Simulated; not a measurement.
System: B on a slab of content Ti.

Starting cell:
```yaml
crystal:
  lattice:
    - [3.25180, 0.00000, 0.00000]
    - [0.00000, 3.25180, 0.00000]
    - [0.00000, 0.00000, 23.50360]
  atoms:
    - { symbol: Ti, position: [0.50000, 0.50000, 0.36165] }
    - { symbol: Ti, position: [0.00000, 0.00000, 0.43082] }
    - { symbol: Ti, position: [0.50000, 0.50000, 0.49330] }
    - { symbol: Ti, position: [0.00000, 0.00000, 0.55541] }
    - { symbol: Ti, position: [0.50000, 0.50000, 0.62087] }
```

How it was computed, with an electronic-structure code: adsorption at several starting sites on a slab cut from the named crystal, one adsorbate a surface cell, the lower planes held, the adsorption energy counts from the clean slab and the free, spin-polarised adsorbate, negative where bound, plane waves with PAW datasets, Γ-centred k mesh. Level: r2SCAN, no spin polarisation.

crystal formula Ti; crystal space group number 229; Miller index h 1; Miller index k 0; Miller index l 0; top plane Ti; bottom plane Ti; planes 5; surface cell (1, 1); slab thickness as cut 6.5 Å; vacuum 17 Å; surface area 10.57 Å²; wave cutoff 500 eV; k mesh 9×9×1; occupations Gaussian; smearing width 0.1 eV; boundary dipole corrected; adsorbate B.

Sites are named by a rule of distances and placed in fractions of the cell vectors a and b; the slab's top layers relax too; key: 1 = top site at (0.50, 0.50); 2 = bridge site at (0.00, 0.50); 3 = hollow over site at (0.00, 0.00).

Describe the result: the adsorption energy of each starting site.

Among these starts the lowest is no. 3, at −6.960 eV; the next, no. 2, is 3.205 eV higher.

```json
{"starting site": "no. 1", "adsorption energy (eV)": "-2.188", "height over highest slab atom (Å)": "2.220", "dipole change (e Å)": "-0.141"}
{"starting site": "no. 2", "adsorption energy (eV)": "-3.755", "height over highest slab atom (Å)": "1.357", "dipole change (e Å)": "-0.151"}
{"starting site": "no. 3", "adsorption energy (eV)": "-6.960", "height over highest slab atom (Å)": "0.113", "dipole change (e Å)": "-0.102"}
```

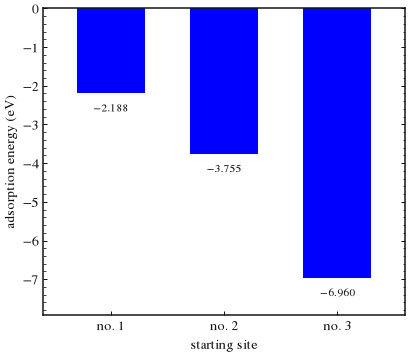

Keep in mind: xc potential rough in thin density.

Timing: 4 timed runs behind this (r2SCAN relaxation; inputs of 5 to 6 atoms) took 86 s to 2.5 min of wall time each, on 2 threads of Intel Xeon Platinum 8375C (Ice Lake) or Intel Xeon Platinum 8488C (Sapphire Rapids). Launch command: `dft run input.yaml --threads 2 --pin off --max-ram 5120MiB --backend cpu --events-out ev --progress --plain --runs-dir out`. The hosts were shared, so the times are rough. The program was a development build.
